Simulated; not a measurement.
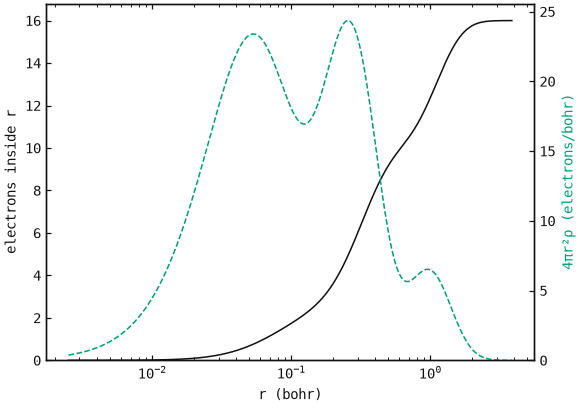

The calcium ion Ca⁴⁺; electrons: [Ne] 3s2 3p4. Level of theory: non-relativistic Kohn-Sham, LDA (Slater exchange, Perdew-Wang correlation), spin-unpolarised, spherical densities, point nucleus. Computed with the in-house radial solver.

The plot shows the number of electrons inside radius r (solid) and the radial density 4πr²ρ (dashed).

Question: Describe it and give its main numbers.

Answer: The count levels off at 16 electrons. Half of them lie within 0.403 bohr, 90 % within 1.37 bohr and 99 % within 2.13 bohr. The radial density has minima at 0.124 and 0.687 bohr, where the count stands at 2.2 and 10.4; these part the shells that the density resolves.

Cost: the run behind this took 0.04 s of wall time on one thread of Arm Neoverse V2. The host was shared with other jobs, which can slow a run.
